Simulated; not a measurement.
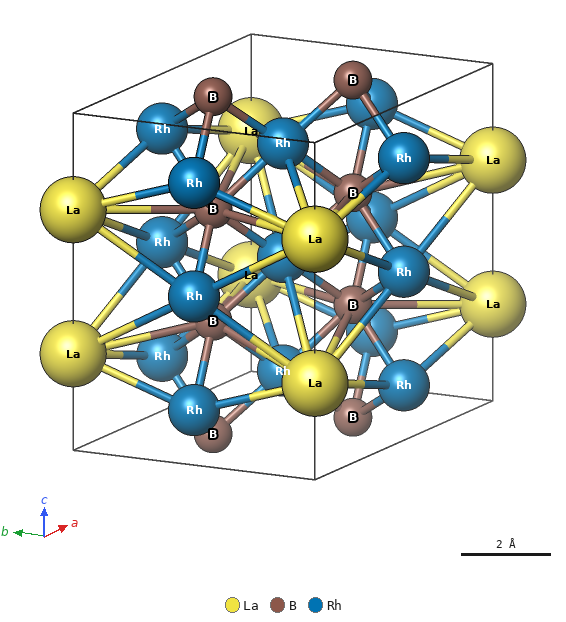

**Figure 1.** The structure (ball-and-stick view of the cell of the calculation, seen at an oblique angle).

# Run report: La2Rh9B6, field-gradient calculation (part 1 of 2)

La2Rh9B6 (P6/mmm, 17 atoms in the cell), computed with DFT, r2SCAN, plane-wave PAW, default files, scalar-relativistic, no spin polarisation.

The structure derives from a Materials Project entry. It belongs to a series of runs on one base structure; here: functional r2SCAN.

Input:
```yaml
crystal:
  lattice:
    - [5.6573306249, 0.0, 0.0]
    - [-2.8286653125, 4.8993920388, 0.0]
    - [0.0, 0.0, 8.5167369]
  atoms:
    - { symbol: La, position: [0.0, 0.0, 0.71357537] }
    - { symbol: La, position: [0.0, 0.0, 0.28642463] }
    - { symbol: B, position: [0.6666666667, 0.3333333333, 0.0] }
    - { symbol: B, position: [0.3333333333, 0.6666666667, 0.0] }
    - { symbol: B, position: [0.6666666667, 0.3333333333, 0.66601752] }
    - { symbol: B, position: [0.3333333333, 0.6666666667, 0.66601752] }
    - { symbol: B, position: [0.3333333333, 0.6666666667, 0.33398248] }
    - { symbol: B, position: [0.6666666667, 0.3333333333, 0.33398248] }
    - { symbol: Rh, position: [0.5, 0.5, 0.83689245] }
    - { symbol: Rh, position: [0.5, 0.0, 0.83689245] }
    - { symbol: Rh, position: [0.0, 0.5, 0.83689245] }
    - { symbol: Rh, position: [0.5, 0.5, 0.16310755] }
    - { symbol: Rh, position: [0.5, 0.0, 0.16310755] }
    - { symbol: Rh, position: [0.0, 0.5, 0.16310755] }
    - { symbol: Rh, position: [0.5, 0.5, 0.5] }
    - { symbol: Rh, position: [0.5, 0.0, 0.5] }
    - { symbol: Rh, position: [0.0, 0.5, 0.5] }
kpoints:
  mp_grid: { grid: [7, 7, 4] }
scf:
  occupations: { method: fermi_dirac, width: 0.05 }
hamiltonian:
  xc: r2scan
  pseudopotentials: { kind: paw }
output:
  forces: true
  stress: true
  populations: true
  efg:
    quadrupole_moments_barn: { La: 0.206, B: 0.04059 }
    contact_densities: true
```

Hardware: 2 threads of Intel Xeon @ 2.50GHz (Skylake/Cascade Lake), 189 GiB of memory available, shared host.

Run as:
```bash
dft run input.yaml --threads 2 --pin off --max-ram 5120MiB --backend cpu --events-out ev --progress --plain --runs-dir out
```

The program's output:
```
La: projections on atomic orbitals take those of the free atom [Kr 4d10] 4f0 5s2 5p6 5d1 6s2, of charge +0.00 (hamiltonian.pseudopotentials.projection_atoms); the dataset's partial waves leave at most 1.9e-5 of an orbital's norm unspanned inside its sphere
Rh, La: output.efg is read without spin–orbit coupling, which moves field gradients at and beside such atoms by some per cent and up to a factor of two; PAW files take it under magnetization.noncollinear and magnetization.spin_orbit
Engine: dft, x86_64-unknown-linux-gnu
Pseudopotentials: kind: paw
Pseudopotential: La, paw, valence charge 11, recommended cutoff 500 eV (meta_gga), La.paw
Pseudopotential: B, paw, valence charge 3, recommended cutoff 500 eV (meta_gga), B.paw
Pseudopotential: Rh, paw, valence charge 17, recommended cutoff 500 eV (meta_gga), Rh.paw
Functional definition: r2SCAN
  parameter k0 = 0.174
  parameter k1 = 0.065
  parameter a1 = 4.9479
  exchange = r2scan_x(k0 = k0, k1 = k1, a1 = a1)
  correlation = r2scan_c
Crystal: 17 atoms, lattice volume = 236.062 Å³
Basis set: ecut = 500 eV, 6037 PW (Γ), exchange–correlation on 180×180×256 points (64 copies of the dense FFT grid, shifted against one another)
Bands: 116, of which v1, the nominal top of the filled ones, is band 97 counted from 1 (96 counted from 0)
Symmetry: 24 space group operations
Space group: P6/mmm (ITA 191), of the structure as read, at distance tolerance 6.2e-5 Å
k-points: 24 of 196
Non-local potential: La, projectors of the file, l = 0: 3, l = 1: 2, l = 2: 2, l = 3: 3
Non-local potential: B, projectors of the file, l = 0: 2, l = 1: 2, l = 2: 1
Non-local potential: Rh, projectors of the file, l = 0: 3, l = 1: 2, l = 2: 2, l = 3: 1
PAW form: soft (Blöchl's): semilocal exchange-correlation on the pseudo side does not see the compensation charge
PAW frozen core: La, regenerated for the run's functional (the file was generated under x = pbe(κ = 0.804, μ = 0.2195149727645171), c = pbe(β = 0.06672455060314922))
PAW frozen core: B, regenerated for the run's functional (the file was generated under x = pbe(κ = 0.804, μ = 0.2195149727645171), c = pbe(β = 0.06672455060314922))
PAW frozen core: Rh, regenerated for the run's functional (the file was generated under x = pbe(κ = 0.804, μ = 0.2195149727645171), c = pbe(β = 0.06672455060314922))
PAW one-centre angular grid: La, 974 points (default); XC on 160 Gauss nodes
PAW one-centre angular grid: B, 302 points (default); XC on 160 Gauss nodes
PAW one-centre angular grid: Rh, 590 points (default); XC on 160 Gauss nodes
Initial density: superposition of atomic densities (neutral atoms: chi_scale 0, normalization atom), corrected by the library's trained network
Initial wavefunctions: pseudopotential atomic-orbital guess
Functional: x = r2scan, c = r2scan; τ floored in thin density (d = 2e-4 eV/Å³)
SCF iter   1: F=—  HF=-71218.029901 eV  |F-HF|=—  |Δ(HF+E_count)|=         —  Δρ=1.53e-2  dr2=8.91e-1  dr2_τ=5.80e-1  ethr=1.77e-3  ⟨swp⟩=6.6  Hψ=10071  notcnv=0  defer=43
preconditioner: auto → LDOS  [metal: Δε(μ)=0.037 eV  Ē_g=7.721 eV  σ=0.050 eV  W_gap=0.18  n_scr=72 (ndim 8)  ℏωp=26.1 eV  f_vac=0.023  D(μ)=4.00/eV (n_scr^D=22)  β→1.0]
SCF iter   2: F=—  HF=-71218.447388 eV  |F-HF|=—  |Δ(HF+E_count)|=   4.17e-1  Δρ=2.15e-2  dr2=1.58e0  dr2_τ=1.15e-1  ethr=4.61e-4  ⟨swp⟩=3.8  Hψ=5179  notcnv=0  defer=219
SCF iter   3: F=—  HF=-71218.194405 eV  |F-HF|=—  |Δ(HF+E_count)|=   2.53e-1  Δρ=1.99e-3  dr2=6.74e-3  dr2_τ=1.50e-3  ethr=4.61e-4  ⟨swp⟩=3.5  Hψ=5840  notcnv=0  defer=219
SCF iter   4: F=—  HF=-71218.195476 eV  |F-HF|=—  |Δ(HF+E_count)|=   1.07e-3  Δρ=5.18e-4  dr2=5.77e-4  dr2_τ=7.05e-5  ethr=3.49e-6  ⟨swp⟩=2.0  Hψ=4339  notcnv=0  defer=219
SCF iter   5: F=—  HF=-71218.195642 eV  |F-HF|=—  |Δ(HF+E_count)|=   1.66e-4  Δρ=2.70e-4  dr2=2.06e-4  dr2_τ=2.17e-5  ethr=2.99e-7  ⟨swp⟩=2.0  Hψ=4025  notcnv=0  defer=217
SCF iter   6: F=—  HF=-71218.195669 eV  |F-HF|=—  |Δ(HF+E_count)|=   2.69e-5  Δρ=7.80e-5  dr2=1.50e-5  dr2_τ=1.58e-6  ethr=1.07e-7  ⟨swp⟩=2.0  Hψ=3785  notcnv=0  defer=217
SCF iter   7: F=—  HF=-71218.196168 eV  |F-HF|=—  |Δ(HF+E_count)|=   4.99e-4  Δρ=2.27e-5  dr2=7.63e-7  dr2_τ=5.77e-8  ethr=7.78e-9  ⟨swp⟩=2.0  Hψ=4038  notcnv=0  defer=217
SCF iter   8: F=-71218.196169 eV  HF=-71218.196169 eV  |F-HF|=1.09e-7  |Δ(HF+E_count)|=   1.24e-6  Δρ=6.29e-6  dr2=8.52e-8  dr2_τ=2.96e-9  ethr=5.18e-11  ⟨swp⟩=12.0  Hψ=14781  notcnv=0
SCF 1 converged in 8 iterations: F = -71218.196169 eV  dr2 = 8.52e-8
  greatest PAW one-centre occupation: 1.000 electrons in one spin orbital (limit 2), on the Rh atom at site 12 (counted from 0), in its partial waves of l = 1
```

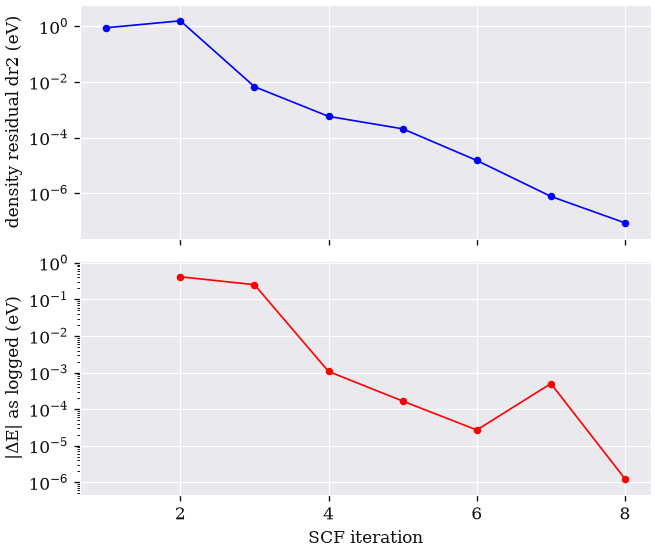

**Figure 2.** Convergence of the self-consistent field: density residual dr2 and size of the energy change against the SCF iteration. The residual falls almost steadily, with no more than small rises.

```
SCF converged after 8 iterations
Free energy (F): -71218.196169 eV
Harris-Foulkes:  -71218.196169 eV  (|F-HF|=1.09e-7)
Internal energy: -71218.161010 eV  (E = F + TS)
E sigma→0 (E₀):  -71218.178589 eV
Entropy (-TS):   -0.035159 eV (-2.068 meV/atom)
Fermi energy:    16.947310 eV
--- Per-component energies (eV) ---
  E_band       = -1551.716221
  E_kinetic    = 5839.314626
  E_local      = -20678.728084  (includes V_loc(G=0)·N_el)
  E_nonlocal   = 3454.052203
  E_hartree    = 7819.870927
  E_xc         = -2409.314602
  E_vxc        = -3407.309413  (∫ρ·V_xc dr)
  E_paw        = -43797.179122  (= ΣΔE_a)
  E_vpaw       = -2621.146203  (= ΣTr[D̂ρ^β])
  E_aug_tail   = 0.005139  (compensation charges beyond the density's cutoff)
  E_vtau       = 222.367222  (kinetic-family band-sum trace: ∫τ·v_τ [+ j·A + Jᵃ·Aᵃ] dr)
  E_ewald      = -21442.878836
  E_core_change = -3.303262  (= ΣΔE_core)
  E_smearing   = -0.035159  (= −TS)
  E_closure    = -0.000000  (closes the sum)
  Σ components = -71218.196169   (vs F -71218.196169, Δ=0.00e0)
--- Forces (eV/Å), atoms counted from 1 ---
  atom   1  La     0.00000000    -0.00000000     0.03865564
  atom   2  La     0.00000000     0.00000000    -0.03865564
  atom   3  B      0.00000000     0.00000000     0.00000000
  atom   4  B     -0.00000000    -0.00000000     0.00000000
  atom   5  B      0.00000000     0.00000000     0.03769715
  atom   6  B     -0.00000000    -0.00000000     0.03769715
  atom   7  B     -0.00000000    -0.00000000    -0.03769715
  atom   8  B      0.00000000     0.00000000    -0.03769715
  atom   9  Rh     0.00000000    -0.00000000    -0.01426805
  atom  10  Rh     0.00000000     0.00000000    -0.01426805
  atom  11  Rh     0.00000000     0.00000000    -0.01426805
  atom  12  Rh     0.00000000    -0.00000000     0.01426805
  atom  13  Rh     0.00000000     0.00000000     0.01426805
  atom  14  Rh     0.00000000     0.00000000     0.01426805
  atom  15  Rh     0.00000000     0.00000000     0.00000000
  atom  16  Rh    -0.00000000     0.00000000     0.00000000
  atom  17  Rh     0.00000000    -0.00000000     0.00000000
  max |Σ_I F_I| component: 8.33e-17 eV/Å
--- Stress (GPa, compression-positive) ---
       -0.143113      -0.000000       0.000000
       -0.000000      -0.143113       0.000000
        0.000000       0.000000      -0.352843
  P = ⅓ Tr σ = -0.2130 GPa (-2.130 kbar)
```

Run time: the run behind this (17 atoms in its input) took 2.1 min (wall time) on 2 threads of Intel Xeon at 2.5 GHz (Skylake/Cascade Lake). The machine was shared, and the program was a development build.
